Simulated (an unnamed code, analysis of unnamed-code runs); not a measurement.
# A hop of Li in LiPF6 (R-3), charge +1

Wanted: path and barrier of a jump of Li in LiPF6 (R-3) at charge +1. The case: Li_i by the interstitialcy path, in a cell of 64 host atoms with 1 Li put in.

Main program and level: unnamed code; plane-wave PAW DFT, r2SCAN; nudged elastic band between two relaxed defect structures at fixed charge in a uniform background.

### 1. The structure

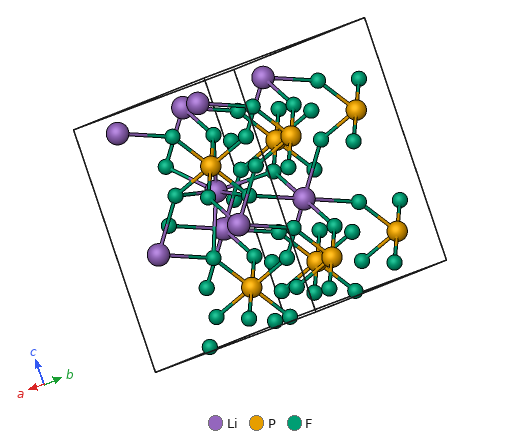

The starting structure, seen slightly off an axis (lithium purple, phosphorus orange, fluorine teal). Bonds to atoms that aren't drawn are left out.

The cell holds 65 atoms: 9 Li, 8 P and 48 F. Its edges and angles: a = 10.112 Å, b = 10.112 Å, c = 10.112 Å, α = 57.2°, β = 57.2°, γ = 57.2°. It derives from LiPF6 (space group R-3). Nearest the centre at fractional (0.325, 0.575, 0.325): Li17 at 1.41 Å, Li65 at 1.41 Å, F20 at 1.48 Å, F24 at 1.49 Å, F23 at 2.15 Å, F11 at 2.47 Å, F38 at 2.48 Å, P58 at 2.71 Å. The cell carries charge +1.

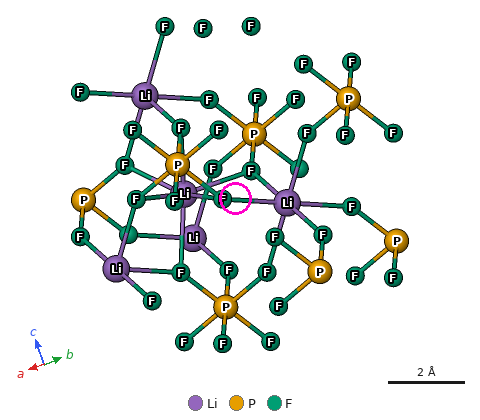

The atoms within 5 Å of the centre. A ring marks the middle of the ideal hop wherever no atom is near it. Bonds to atoms that aren't drawn are left out.

The cell's shortest repeat is 9.7 Å.

### 2. Relaxation of the start point, charge +1

The ends come first: from an unrelaxed start the top is counted from too high an energy, and the barrier comes out too low. Small random displacements break the symmetry of the ideal sites, so that the defect can distort if it gains by it. The charge of +1 is set by the electron count, and a uniform background keeps the cell neutral.

Contents of qp1.start/input.yaml:

```yaml
crystal:
  lattice:
    - [4.84217186, 2.79562926, 8.42567687]
    - [-4.84217186, 2.79562926, 8.42567687]
    - [0.0, -5.59125843, 8.42567691]
  atoms:
    - { symbol: Li, position: [0.25, 0.25, 0.25] }
    - { symbol: P, position: [0.0, 0.0, 0.0] }
    - { symbol: F, position: [0.33917975, 0.44130876, 0.10884832] }
    - { symbol: F, position: [0.44130876, 0.10884832, 0.33917975] }
    - { symbol: F, position: [0.10884832, 0.33917975, 0.44130876] }
    - { symbol: F, position: [0.05869124, 0.39115168, 0.16082025] }
    - { symbol: F, position: [0.39115168, 0.16082025, 0.05869124] }
    - { symbol: F, position: [0.16082025, 0.05869124, 0.39115168] }
    - { symbol: Li, position: [0.25, 0.25, 0.75] }
    - { symbol: P, position: [0.0, 0.0, 0.5] }
    - { symbol: F, position: [0.33917975, 0.44130876, 0.60884832] }
    - { symbol: F, position: [0.44130876, 0.10884832, 0.83917975] }
    - { symbol: F, position: [0.10884832, 0.33917975, 0.94130876] }
    - { symbol: F, position: [0.05869124, 0.39115168, 0.66082025] }
    - { symbol: F, position: [0.39115168, 0.16082025, 0.55869124] }
    - { symbol: F, position: [0.16082025, 0.05869124, 0.89115168] }
    - { symbol: Li, position: [0.25, 0.75, 0.25] }
    - { symbol: P, position: [0.0, 0.5, 0.0] }
    - { symbol: F, position: [0.33917975, 0.94130876, 0.10884832] }
    - { symbol: F, position: [0.44130876, 0.60884832, 0.33917975] }
    - { symbol: F, position: [0.10884832, 0.83917975, 0.44130876] }
    - { symbol: F, position: [0.05869124, 0.89115168, 0.16082025] }
    - { symbol: F, position: [0.39115168, 0.66082025, 0.05869124] }
    - { symbol: F, position: [0.16082025, 0.55869124, 0.39115168] }
    - { symbol: Li, position: [0.25, 0.75, 0.75] }
    - { symbol: P, position: [0.0, 0.5, 0.5] }
    - { symbol: F, position: [0.33917975, 0.94130876, 0.60884832] }
    - { symbol: F, position: [0.44130876, 0.60884832, 0.83917975] }
    - { symbol: F, position: [0.10884832, 0.83917975, 0.94130876] }
    - { symbol: F, position: [0.05869124, 0.89115168, 0.66082025] }
    - { symbol: F, position: [0.39115168, 0.66082025, 0.55869124] }
    - { symbol: F, position: [0.16082025, 0.55869124, 0.89115168] }
    - { symbol: Li, position: [0.75, 0.25, 0.25] }
    - { symbol: P, position: [0.5, 0.0, 0.0] }
    - { symbol: F, position: [0.83917975, 0.44130876, 0.10884832] }
    - { symbol: F, position: [0.94130876, 0.10884832, 0.33917975] }
    - { symbol: F, position: [0.60884832, 0.33917975, 0.44130876] }
    - { symbol: F, position: [0.55869124, 0.39115168, 0.16082025] }
    - { symbol: F, position: [0.89115168, 0.16082025, 0.05869124] }
    - { symbol: F, position: [0.66082025, 0.05869124, 0.39115168] }
    - { symbol: Li, position: [0.75, 0.25, 0.75] }
    - { symbol: P, position: [0.5, 0.0, 0.5] }
    - { symbol: F, position: [0.83917975, 0.44130876, 0.60884832] }
    - { symbol: F, position: [0.94130876, 0.10884832, 0.83917975] }
    - { symbol: F, position: [0.60884832, 0.33917975, 0.94130876] }
    - { symbol: F, position: [0.55869124, 0.39115168, 0.66082025] }
    - { symbol: F, position: [0.89115168, 0.16082025, 0.55869124] }
    - { symbol: F, position: [0.66082025, 0.05869124, 0.89115168] }
    - { symbol: Li, position: [0.75, 0.75, 0.25] }
    - { symbol: P, position: [0.5, 0.5, 0.0] }
    - { symbol: F, position: [0.83917975, 0.94130876, 0.10884832] }
    - { symbol: F, position: [0.94130876, 0.60884832, 0.33917975] }
    - { symbol: F, position: [0.60884832, 0.83917975, 0.44130876] }
    - { symbol: F, position: [0.55869124, 0.89115168, 0.16082025] }
    - { symbol: F, position: [0.89115168, 0.66082025, 0.05869124] }
    - { symbol: F, position: [0.66082025, 0.55869124, 0.39115168] }
    - { symbol: Li, position: [0.75, 0.75, 0.75] }
    - { symbol: P, position: [0.5, 0.5, 0.5] }
    - { symbol: F, position: [0.83917975, 0.94130876, 0.60884832] }
    - { symbol: F, position: [0.94130876, 0.60884832, 0.83917975] }
    - { symbol: F, position: [0.60884832, 0.83917975, 0.94130876] }
    - { symbol: F, position: [0.55869124, 0.89115168, 0.66082025] }
    - { symbol: F, position: [0.89115168, 0.66082025, 0.55869124] }
    - { symbol: F, position: [0.66082025, 0.55869124, 0.89115168] }
    - { symbol: Li, position: [0.400086, 0.400086, 0.400086] }
total_charge: 1
basis:
  ecutwfc: 500
  xc_grid: 2
hamiltonian:
  xc: r2scan
kpoints:
  mp_grid: { grid: [1, 1, 1], shift: [0.25, 0.25, 0.25] }
scf:
  occupations: { method: fixed }
  max_iter: 100
output:
  forces: true
relax:
  f_tol: 0.015
  max_steps: 70
  random_displacement: { amplitude: 0.03, seed: 1923 }
```

Command:

```sh
> dft run input.yaml --threads 8 --pin off --max-ram 14131MiB --backend cpu --events-out ev --progress --plain --runs-dir out
```

Numbers of over 12 decimals in the logs are rounded to 6 here.

The log of the run:

```text
[... repeated set-up lines and file paths are left out, and long positions are rounded to six places ...]
The last accepted step is kept in <dir> (removed where the run ends without a failure and the disk answers)
Engine: dft, aarch64-unknown-linux-gnu
Pseudopotentials: kind: paw
Pseudopotential: Li, paw, valence charge 3, recommended cutoff 500 eV (meta_gga), Li.paw
Pseudopotential: P, paw, valence charge 5, recommended cutoff 500 eV (meta_gga), P.paw
Pseudopotential: F, paw, valence charge 7, recommended cutoff 500 eV (meta_gga), F.paw
Functional definition: r2SCAN
  parameter k0 = 0.174
  parameter k1 = 0.065
  parameter a1 = 4.9479
  exchange = r2scan_x(k0 = k0, k1 = k1, a1 = a1)
  correlation = r2scan_c
Crystal: 65 atoms, lattice volume = 684.346 Å³
Basis set: ecut = 500 eV, 17359 PW (Γ), exchange–correlation on 150×150×150 points (8 copies of the dense FFT grid, shifted against one another)
Bands: 266, of which v1, the nominal top of the filled ones, is band 201 counted from 1 (200 counted from 0)
Symmetry: 1 space group operations
k-points: 1
Non-local potential: Li, projectors of the file, l = 0: 3, l = 1: 2, l = 2: 1
Non-local potential: P, projectors of the file, l = 0: 2, l = 1: 2, l = 2: 2
Non-local potential: F, projectors of the file, l = 0: 2, l = 1: 2, l = 2: 1
PAW form: soft (Blöchl's): semilocal exchange-correlation on the pseudo side does not see the compensation charge
PAW frozen core: P, regenerated for the run's functional (the file was generated under x = pbe(κ = 0.804, μ = 0.219515), c = pbe(β = 0.066725))
PAW frozen core: F, regenerated for the run's functional (the file was generated under x = pbe(κ = 0.804, μ = 0.219515), c = pbe(β = 0.066725))
PAW one-centre angular grid: Li, 302 points (default); XC on 327 of its mesh's 2665 points in the sphere
PAW one-centre angular grid: P, 302 points (default); XC on 160 Gauss nodes
PAW one-centre angular grid: F, 302 points (default); XC on 160 Gauss nodes
Initial density: superposition of atomic densities (neutral atoms scaled as one to the charged cell's electrons: chi_scale 0, normalization atom), corrected by the library's trained network
Initial wavefunctions: pseudopotential atomic-orbital guess
Functional: x = r2scan, c = r2scan; τ floored in thin density (d = 2e-4 eV/Å³)
SCF iter   1: F=—  HF=-46842.354426 eV  |F-HF|=—  |Δ(HF+E_count)|=         —  Δρ=1.43e-2  dr2=1.14e0  dr2_τ=3.51e0  ethr=1.77e-3  ⟨swp⟩=6.0  Hψ=980  notcnv=0  defer=63
preconditioner: auto → Resta (q_TF=auto, 2.497 Å⁻¹)  ε∞=2.5  [insulator: Δε(μ)=8.822 eV  Ē_g=22.633 eV  n_scr=174 (ndim 8)  ℏωp=27.8 eV  f_vac=0.137  ε∞_Penn≈2.5]
SCF iter   2: F=—  HF=-46843.573791 eV  |F-HF|=—  |Δ(HF+E_count)|=    1.22e0  Δρ=5.07e-3  dr2=8.93e-2  dr2_τ=2.20e-2  ethr=2.85e-4  ⟨swp⟩=3.0  Hψ=464  notcnv=0  defer=63
SCF iter   3: F=—  HF=-46843.583749 eV  |F-HF|=—  |Δ(HF+E_count)|=   9.96e-3  Δρ=2.13e-3  dr2=1.31e-2  dr2_τ=2.38e-3  ethr=2.22e-5  ⟨swp⟩=3.0  Hψ=353  notcnv=0  defer=57
automatic band count: iteration 3 solves 260 bands in place of 266: the levels show a gap, and the empty bands left out lie too high to hold charge; the band table lists the bands solved (type scf.n_extra_bands for more)
SCF iter   4: F=—  HF=-46843.584471 eV  |F-HF|=—  |Δ(HF+E_count)|=   7.22e-4  Δρ=2.90e-4  dr2=3.17e-4  dr2_τ=7.46e-5  ethr=3.26e-6  ⟨swp⟩=3.0  Hψ=363  notcnv=0  defer=57
SCF iter   5: F=—  HF=-46843.584779 eV  |F-HF|=—  |Δ(HF+E_count)|=   3.08e-4  Δρ=1.22e-4  dr2=5.68e-5  dr2_τ=6.63e-6  ethr=7.89e-8  ⟨swp⟩=2.0  Hψ=452  notcnv=0  defer=57
SCF iter   6: F=-46843.584778 eV  HF=-46843.584775 eV  |F-HF|=2.35e-6  |Δ(HF+E_count)|=   3.54e-6  Δρ=3.19e-5  dr2=4.24e-6  dr2_τ=7.16e-7  ethr=1.40e-9  ⟨swp⟩=4.0  Hψ=933  notcnv=0
SCF 1 converged in 6 iterations: F = -46843.584778 eV  dr2 = 4.24e-6
  greatest PAW one-centre occupation: 0.999 electrons in one spin orbital (limit 2), on the Li atom at site 0 (counted from 0), in its partial waves of l = 0
relax step   1: F+E_penalty+E_count = -46843.58477759 eV  Δ(F+E_penalty+E_count) = +0.000e0 eV  max|allowed force component| = 4.714e0 eV/Å  Δτ_max = 0.0000 Å  (6 SCF iters, dr2 threshold 5.63e-6 eV, accepted)
[... the SCF cycles and remarks between the steps are left out from here to the last step ...]
relax step   2: F+E_penalty+E_count = -46844.24076449 eV  Δ(F+E_penalty+E_count) = -6.560e-1 eV  max|allowed force component| = 3.204e0 eV/Å  Δτ_max = 0.0701 Å  (5 SCF iters, dr2 threshold 1.00e-4 eV, accepted)
relax step   3: F+E_penalty+E_count = -46844.88351442 eV  Δ(F+E_penalty+E_count) = -6.427e-1 eV  max|allowed force component| = 2.774e-1 eV/Å  Δτ_max = 0.1346 Å  (6 SCF iters, dr2 threshold 1.00e-4 eV, accepted)
relax step   4: F+E_penalty+E_count = -46844.90956190 eV  Δ(F+E_penalty+E_count) = -2.605e-2 eV  max|allowed force component| = 3.776e-1 eV/Å  Δτ_max = 0.0663 Å  (6 SCF iters, dr2 threshold 4.81e-6 eV, accepted)
relax step   5: F+E_penalty+E_count = -46844.91638553 eV  Δ(F+E_penalty+E_count) = -6.824e-3 eV  max|allowed force component| = 6.764e-2 eV/Å  Δτ_max = 0.0473 Å  (5 SCF iters, dr2 threshold 8.91e-6 eV, accepted)
relax step   6: F+E_penalty+E_count = -46844.91669165 eV  Δ(F+E_penalty+E_count) = -3.061e-4 eV  max|allowed force component| = 4.692e-2 eV/Å  Δτ_max = 0.0139 Å  (6 SCF iters, dr2 threshold 2.86e-7 eV, accepted)
SCF iter   1: F=—  HF=-46844.913194 eV  |F-HF|=—  |Δ(HF+E_count)|=         —  Δρ=5.88e-4  dr2=5.86e-4  dr2_τ=2.02e-2  ethr=1.36e-6  ⟨swp⟩=3.0  Hψ=505  notcnv=0  defer=57
automatic band count: iteration 1 solves 260 bands in place of 266: the levels show a gap, and the empty bands left out lie too high to hold charge; the band table lists the bands solved (type scf.n_extra_bands for more)
SCF iter   2: F=—  HF=-46844.916992 eV  |F-HF|=—  |Δ(HF+E_count)|=   3.80e-3  Δρ=3.11e-4  dr2=1.92e-4  dr2_τ=3.42e-5  ethr=1.46e-7  ⟨swp⟩=2.0  Hψ=471  notcnv=0  defer=57
SCF iter   3: F=—  HF=-46844.917012 eV  |F-HF|=—  |Δ(HF+E_count)|=   2.05e-5  Δρ=9.86e-5  dr2=3.07e-5  dr2_τ=6.20e-6  ethr=4.78e-8  ⟨swp⟩=2.0  Hψ=395  notcnv=0  defer=57
SCF iter   4: F=—  HF=-46844.917148 eV  |F-HF|=—  |Δ(HF+E_count)|=   1.36e-4  Δρ=3.32e-5  dr2=2.68e-6  dr2_τ=5.28e-7  ethr=7.65e-9  ⟨swp⟩=2.0  Hψ=451  notcnv=0  defer=53
SCF iter   5: F=—  HF=-46844.917150 eV  |F-HF|=—  |Δ(HF+E_count)|=   1.10e-6  Δρ=1.32e-5  dr2=5.46e-7  dr2_τ=7.09e-8  ethr=6.67e-10  ⟨swp⟩=2.0  Hψ=340  notcnv=0  defer=53
SCF iter   6: F=-46844.917150 eV  HF=-46844.917150 eV  |F-HF|=4.07e-9  |Δ(HF+E_count)|=   1.68e-7  Δρ=2.04e-6  dr2=1.41e-8  dr2_τ=1.26e-9  ethr=2.49e-11  ⟨swp⟩=3.0  Hψ=901  notcnv=0
SCF 7 converged in 6 iterations: F = -46844.917150 eV  dr2 = 1.41e-8
relax step   7: F+E_penalty+E_count = -46844.91714971 eV  Δ(F+E_penalty+E_count) = -4.581e-4 eV  max|allowed force component| = 3.931e-3 eV/Å  Δτ_max = 0.0067 Å  (6 SCF iters, accepted)
SCF converged after 6 iterations
the last check of whether an eigenvalue changes by more than its tolerance under the output density was not made (final_scf_spared)
Free energy (F): -46844.917150 eV
Harris-Foulkes:  -46844.917150 eV  (|F-HF|=4.07e-9)
Internal energy: -46844.917150 eV  (E = F + TS)
E sigma→0 (E₀):  -46844.917150 eV
Fermi energy:    -0.189781 eV
--- Per-component energies (eV) ---
  E_band       = -3801.925284
  E_kinetic    = 10882.910716
  E_local      = -33059.350838  (includes V_loc(G=0)·N_el)
  E_nonlocal   = 3407.007066
  E_hartree    = 12167.445308
  E_xc         = -4380.874667
  E_vxc        = -6267.050177  (∫ρ·V_xc dr)
  E_paw        = -14555.802320  (= ΣΔE_a)
  E_vpaw       = -3550.705234  (= ΣTr[D̂ρ^β])
  E_aug_tail   = 0.047290  (compensation charges beyond the density's cutoff)
  E_vtau       = 450.330481  (kinetic-family band-sum trace: ∫τ·v_τ [+ j·A + Jᵃ·Aᵃ] dr)
  E_ewald      = -21304.066174
  E_core_change = -2.233530  (= ΣΔE_core)
  E_smearing   = -0.000000  (= −TS)
  E_closure    = 0.000000  (closes the sum)
  E_deformation_potential = 11.338625  (in the stress; not in F)
  Σ components = -46844.917150   (vs F -46844.917150, Δ=0.00e0)
--- Forces (eV/Å), atoms counted from 1 ---
  atom   1  Li    -0.00001778     0.00005776    -0.00139961
  atom   2  P      0.00003799    -0.00010261     0.00001219
  [... 8 atoms left out ...]
  atom  11  F      0.00035085    -0.00108608     0.00039827
  [... 5 atoms left out ...]
  atom  17  Li    -0.00121271     0.00038727     0.00137299
  [... 2 atoms left out ...]
  atom  20  F     -0.00110222     0.00040561     0.00037355
  atom  21  F      0.00064662    -0.00025337    -0.00053286
  [... 1 atom left out ...]
  atom  23  F      0.00017869    -0.00041126    -0.00035629
  atom  24  F      0.00110351     0.00128279     0.00173657
  [... 12 atoms left out ...]
  atom  37  F      0.00088866     0.00082018     0.00042945
  atom  38  F      0.00056181    -0.00143964     0.00170319
  [... 19 atoms left out ...]
  atom  58  P     -0.00027146    -0.00022157    -0.00248098
  [... 6 atoms left out ...]
  atom  65  Li     0.00014061    -0.00015518     0.00086298
  max |Σ_I F_I| component: 1.25e-3 eV/Å
--- Relaxed structure (7 steps of the walk, 7 accepted, 0 SCFs on fresh bases) ---
  F+E_penalty+E_count = -46844.91714971 eV   max|allowed force component| = 3.931e-3 eV/Å
  atoms:
    - { symbol: Li, position: [0.246593, 0.245763, 0.246407] }
    - { symbol: P, position: [-0.000525, -0.001363, -0.000717] }
    [... 8 atoms left out ...]
    - { symbol: F, position: [0.340126, 0.437637, 0.606412] }
    [... 5 atoms left out ...]
    - { symbol: Li, position: [0.239471, 0.774995, 0.241660] }
    [... 2 atoms left out ...]
    - { symbol: F, position: [0.438478, 0.605753, 0.339934] }
    - { symbol: F, position: [0.111183, 0.836265, 0.444010] }
    [... 1 atom left out ...]
    - { symbol: F, position: [0.388632, 0.661037, 0.060974] }
    - { symbol: F, position: [0.168728, 0.552747, 0.391873] }
    [... 12 atoms left out ...]
    - { symbol: F, position: [0.606602, 0.339280, 0.438292] }
    - { symbol: F, position: [0.553568, 0.391226, 0.168548] }
    [... 19 atoms left out ...]
    - { symbol: P, position: [0.501149, 0.500305, 0.500956] }
    [... 6 atoms left out ...]
    - { symbol: Li, position: [0.391833, 0.391006, 0.391642] }
```

Run time: 34 s. Hardware: 8 threads of Arm Neoverse V2, shared host; peak memory 1.6 GiB.

Step by step:

```
step  energy less that of the first step (eV)  largest force component (eV/Å)
   1                                   0.0000                          4.7141
   2                                  -0.6560                          3.2035
   3                                  -1.2987                          0.2773
   4                                  -1.3248                          0.3776
   5                                  -1.3316                          0.0676
   6                                  -1.3319                          0.0469
   7                                  -1.3324                          0.0039
```

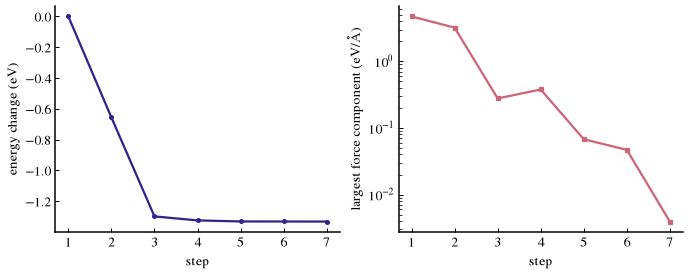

Energy and largest force along the relaxation.

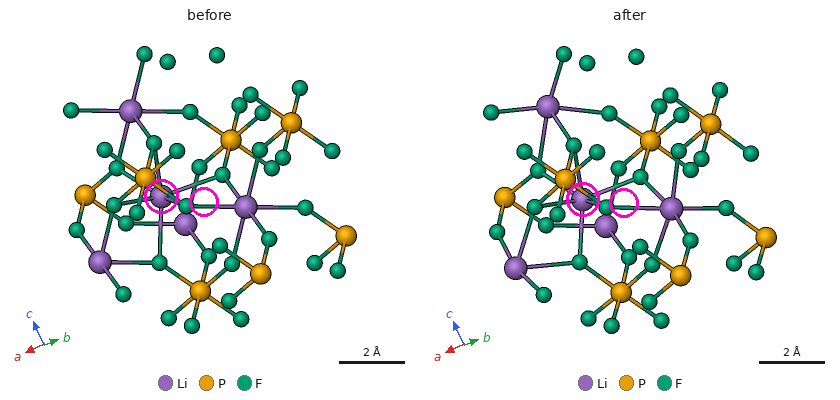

Before and after: the atoms that start within 5 Å of the centre. Li65, which moves most, is ringed if it is among them. A ring with no atom in it marks the middle of the ideal hop. Bonds to atoms that aren't drawn are left out.

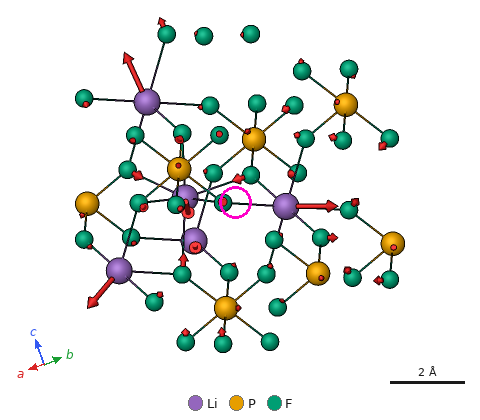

Displacements in the relaxation from the typed sites near the centre, exaggerated, the mean shift taken out; the longest in the cell stands for 0.22 Å. A ring marks the middle of the ideal hop wherever no atom is near it. Bonds to atoms that aren't drawn are left out.

The atoms that moved most (Å, from the sites as typed, ahead of the random displacement, the mean shift of all atoms taken out):

```
atom      dx      dy      dz  length
Li65   0.000   0.000  -0.219   0.219
Li33   0.165   0.108   0.050   0.203
 Li9   0.012  -0.197   0.050   0.203
Li17  -0.176   0.088   0.050   0.203
 Li1   0.000   0.000  -0.096   0.096
 F15  -0.034   0.053   0.021   0.067
 F38  -0.029  -0.056   0.021   0.067
 F24   0.063   0.003   0.021   0.067
```

Neighbours of Li65 at the end:

```
atom  distance (Å)
 F38         1.941
 F24         1.941
 F15         1.941
 F20         2.196
 F11         2.197
 F37         2.197
 P58         2.763
  F5         2.904
  F4         2.904
  F3         2.904
 F23         2.962
 F14         2.962
 F40         2.962
```

This step gave:

```yaml
free_energy: -46844.9171 eV
r_m_s_move_of_the_farther_half_of_the_atoms: 0.03566 Å
largest_move_from_the_ideal_geometry_of_this_structure_a_common_shift_of_the_far_atoms_taken_out: 0.2216 Å
```

The relaxation gained 1.332 eV and ended with a largest force component of 0.0039 eV/Å.

[end of part 1 of 5]

[Logs are printed without paths, hosts, clocks, repeated set-up lines and the standing remarks that a program may print on its own settings, such as how far it seeks lower states.]

[Hosts, paths, dates, database ids (printed as entryN), source tags and the programs' standing remarks are cut or masked in the printed files.]
